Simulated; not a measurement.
# Li (Im-3m): relaxation of cell and ions

What cell does Li (Im-3m) relax to? Wanted for Li (Im-3m): a relaxation of cell and ions.

Program: an electronic-structure code through its Python package. Level of theory: DFT r2SCAN+D3(BJ) with three-body term, plane waves, PAW. These are calculated values, not measurements.

**1. The system**

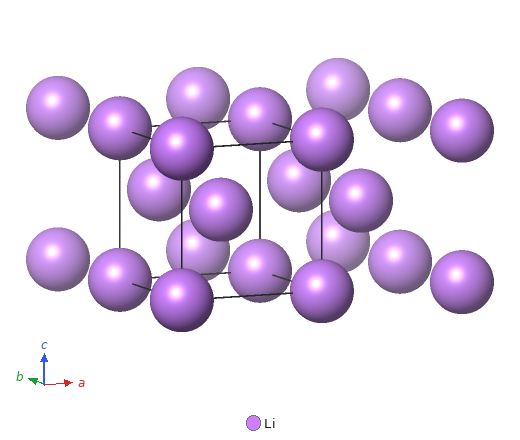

The starting structure, viewed slightly off an axis; lithium purple. 2×2×1 cells are drawn. The cell is the conventional one. Atoms on cell faces are repeated.

No structure file is read: the coordinates are typed or built in the script.

**2. The script**

File vcrelax_li.py:

```python
# -*- coding: utf-8 -*-
"""Variable-cell relaxation of Li."""

from pathlib import Path
import itertools

import dft as az
import matplotlib.pyplot as plt
import numpy as np

def edges_and_angles(cell):
    cell = np.asarray(cell)
    a, b, c = np.linalg.norm(cell, axis=1)
    cosines = cell[1] @ cell[2] / (b * c), cell[0] @ cell[2] / (a * c), cell[0] @ cell[1] / (a * b)
    return (a, b, c, *np.degrees(np.arccos(cosines)))

crystal = (
    az.Lattice.bcc(3.5093)
    .space_group(229)
    .atom("Li", (0.0, 0.0, 0.0))
    .primitive()
)

# edges free, angles fixed
setup = crystal.calculation()
setup = setup.functional("r2SCAN", dispersion="d3bjatm").occupations("methfessel_paxton", width=0.1)
setup = setup.kpoints(13)
setup = setup.relax(fix_cell=["angles"])
setup = setup.density().potential_components()
steps = []


def collect(event):
    if event["event"] == "relax_step":
        steps.append(event["data"])


out = setup.session().plan().execute(on_event=collect)
data = out.report
print("step   energy (eV)     max comp. (eV/A)   P (GPa)  SCF")
for s in steps:
    print(f"{s['step']:4d} {s['lagrangian_ev']:15.5f} {s['allowed_force_max_ev_ang']:12.4f} {s['pressure_gpa']:10.3f} {s['n_scf']:5d}")

first, last = steps[0], steps[-1]
symbols = [site.symbol for site in out.lattice.sites]
print(f"energy gained {first['lagrangian_ev'] - last['lagrangian_ev']:.4f} eV in {len(steps) - 1} steps")
for label, vectors in (("before", first["cell_ang"]), ("after", out.lattice.cell_ang)):
    print(label, "a b c (A) {:.4f} {:.4f} {:.4f}  angles {:.2f} {:.2f} {:.2f}".format(*edges_and_angles(vectors)), f" V = {abs(np.linalg.det(vectors)):.3f} A^3")
print("final stress xx yy zz (GPa, compression positive):", np.round(np.diag(data["stress_gpa"]), 3) + 0.0)

print("atom   start x y z (A)              end x y z (A)")
for symbol, a, b in zip(symbols, first["positions_ang"], last["positions_ang"]):
    print(f"{symbol:3s}", " ".join(f"{v:8.4f}" for v in a), "  ", " ".join(f"{v:8.4f}" for v in b))

fig, (top, bottom) = plt.subplots(2, 1, sharex=True, figsize=(4.5, 4))
top.plot([s["lagrangian_ev"] - last["lagrangian_ev"] for s in steps], "o-")
top.set_ylabel("E - E(final) (eV)")
bottom.semilogy([max(s["allowed_force_max_ev_ang"], 1e-6) for s in steps], "s-")
bottom.set(xlabel="step", ylabel="largest force (eV/A)")
fig.tight_layout()
fig.savefig("relax.png", dpi=100)

n_atoms = len(data["lattice"]["sites"])
print("F =", round(data["free_energy_ev"], 4), "eV for", n_atoms, "atoms")
print("E(sigma -> 0) =", round(data["energy_sigma0_ev"], 4), "eV, TS =", round(data["entropy_ts_ev"], 5), "eV")
print("closed by", data["closed_by"], "after", data["n_iterations"], "iterations")

# valence electrons inside a sphere about each atom
rho = out.density()
total = sum(channel.density_e_per_ang3 for channel in rho.channels[:2])
grid_cell = np.asarray(rho.fft_grid_basis) @ out.lattice.cell_ang
mesh = np.stack(np.meshgrid(*[np.arange(n) / n for n in rho.dims], indexing="ij"), axis=-1)
for site in out.lattice.sites:
    offset = mesh - site.position_ang @ np.linalg.inv(grid_cell)
    offset -= offset.round()
    distance = np.min([np.linalg.norm((offset + shift) @ grid_cell, axis=-1) for shift in itertools.product((-1, 0, 1), repeat=3)], axis=0)
    inside = [total[distance < radius].sum() * rho.cell_volume_ang3 / total.size for radius in (0.8, 1.0, 1.2)]
    print(site.symbol, "electrons within 0.8, 1.0, 1.2 A:", np.round(inside, 2))

folder = Path(out.write_results("parts"))
text = (folder / "v_comp_z.tsv").read_text().splitlines()
rows = np.array([line.split() for line in text if not line.startswith("#")], dtype=float)
print(text[0])
print(np.array2string(rows[:: max(len(rows) // 12, 1)], precision=3, suppress_small=True))
```

**3. The calls as engine input**

The engine receives this input:

```yaml
crystal:
  lattice:
    bravais: bcc
    a: 3.5093
  space_group: 229
  atoms:
    - { symbol: Li, position: [0.0, 0.0, 0.0] }
  reduce_to_primitive: true
kpoints:
  mp_grid:
    grid: [13, 13, 13]
hamiltonian:
  xc: r2scan
  dispersion: d3bjatm
scf:
  occupations:
    method: methfessel_paxton
    width: 0.1
relax:
  cell:
    fix: [angles]
output:
  write_density: true
  write_potential_components: true
```

**4. Launch**

Run with:

```bash
> python vcrelax_li.py
```

Log:

```text
DeckWarning: basis.ecutwfc = 500 eV, auto-derived from the records' recommended cutoffs: set by Li (their level for a meta-GGA)
step   energy (eV)     max comp. (eV/A)   P (GPa)  SCF
   1      -205.20254       0.0000     -0.862     4
   2      -205.20527       0.0000     -0.523     3
   3      -205.20667       0.0000      0.051     4
   4      -205.20668       0.0000     -0.002     3
   5      -205.20664       0.0000     -0.001     3
energy gained 0.0041 eV in 4 steps
before a b c (A) 3.0391 3.0391 3.0391  angles 109.47 109.47 109.47  V = 21.609 A^3
after a b c (A) 2.9696 2.9696 2.9696  angles 109.47 109.47 109.47  V = 20.159 A^3
final stress xx yy zz (GPa, compression positive): [-0.001 -0.001 -0.001]
atom   start x y z (A)              end x y z (A)
Li    0.0000   0.0000   0.0000      0.0000   0.0000   0.0000
F = -205.2066 eV for 1 atoms
E(sigma -> 0) = -205.2066 eV, TS = 0.00013 eV
closed by deck_thresholds after 3 iterations
Li electrons within 0.8, 1.0, 1.2 A: [2.02 2.14 2.3 ]
# z_ang	v_loc[eV]	v_h[eV]	v_xc[eV]
[[ 0.    -8.388  5.122 -7.782]
 [ 0.247 -6.671  4.07  -7.558]
 [ 0.495 -2.713  1.711 -7.005]
 [ 0.742  1.465 -0.638 -6.704]
 [ 0.99   4.439 -2.382 -6.849]
 [ 1.237  6.047 -3.431 -6.952]
 [ 1.485  6.596 -3.781 -6.98 ]
 [ 1.732  6.047 -3.431 -6.952]
 [ 1.98   4.439 -2.382 -6.849]
 [ 2.227  1.465 -0.638 -6.704]
 [ 2.475 -2.713  1.711 -7.005]
 [ 2.722 -6.671  4.07  -7.558]]
```

(Warnings from the package without file and line.)

Run time: 15 s. Hardware: 1 thread of Arm Neoverse N1, shared host; peak memory 0.45 GiB.

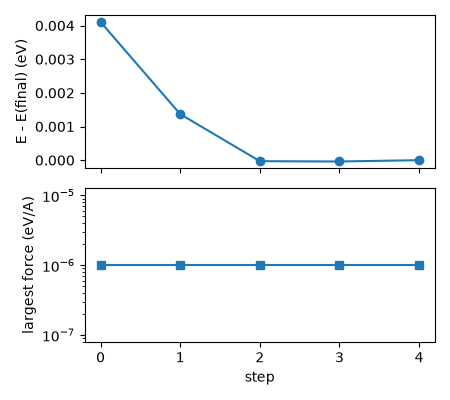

The script's own figure, relax.png.

**5. Size and end state of the run**

From the engine's report, whether the script printed it or not:

| item | value |
| --- | --- |
| SCF cycles in all | 17 |
| k-points solved | 84 |
| plane waves | 531 |
| bands | 6 |
| valence electrons | 3 |
| free energy (eV) | -205.20664 |
| Fermi level (eV) | 1.153 |
| pressure (GPa; positive when compressed) | 0.00 |

**6. The relaxation, step by step**

The steps of the relaxation:

| step | E - E(step 1) (eV/cell) | largest force component (eV/Å) | pressure (GPa) | volume (Å³) |
| --- | --- | --- | --- | --- |
| 1 | 0.0000 | 0.0000 | -0.86 | 21.61 |
| 2 | -0.0027 | 0.0000 | -0.52 | 20.98 |
| 3 | -0.0041 | 0.0000 | 0.05 | 20.08 |
| 4 | -0.0041 | 0.0000 | 0.00 | 20.16 |
| 5 | -0.0041 | 0.0000 | 0.00 | 20.16 |

Step 1 is the start. Step 5 repeats the geometry before it on a plane-wave basis chosen anew for that cell, so its energy need not be comparable with the rows above.

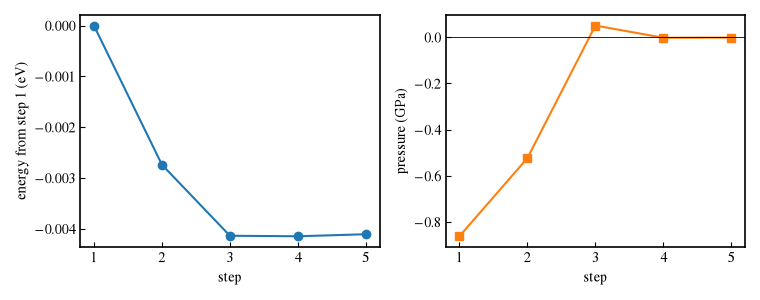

Energy and pressure along the relaxation.

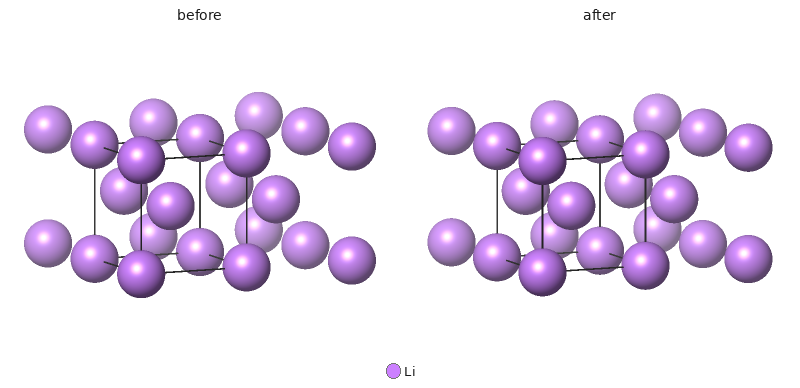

The structure before (left) and after (right) the relaxation, drawn at the same scale. The change is too small to see at this scale.

Lengths and angles in the start's conventional setting:

|  | before | after | change |
| --- | --- | --- | --- |
| a (Å) | 3.509 | 3.429 | -2.3 % |
| b (Å) | 3.509 | 3.429 | -2.3 % |
| c (Å) | 3.509 | 3.429 | -2.3 % |
| volume (Å³/atom) | 21.61 | 20.16 | -6.7 % |
| shortest distance (Å) | 3.039 | 2.970 | -2.3 % |
| space group (0.01 Å) | Im-3m | Im-3m | same |

The run keeps the 48 symmetry operations of the start, so it could not have lowered the symmetry.

**7. Summary of results**

| quantity | value |
| --- | --- |
| free energy | -205.2066 eV |
| moves of the relaxation | 3 |
| energy gained (ahead of the last change of basis) | 4.1 meV/atom |
| last largest force component | 0.0000 eV/Å |
| relaxed conventional cell | a = 3.429 Å, b = 3.429 Å, c = 3.429 Å, α = 90.00°, β = 90.00°, γ = 90.00° |
| space group at the end | Im-3m |

**Reading.** Over 3 moves the cell shrank by 6.7 % in volume, and the space group stayed Im-3m. Energies along a relaxation are free energies. Rows at an unchanged volume are solved on a plane-wave basis chosen afresh for that cell, so the energy jumps there and such rows are no steps of the walk. Edges and angles that the script prints are those of the cell as typed, here a primitive one. Densities and potentials on the grid are those of the valence electrons, and inside the cores they hang on the potentials used.
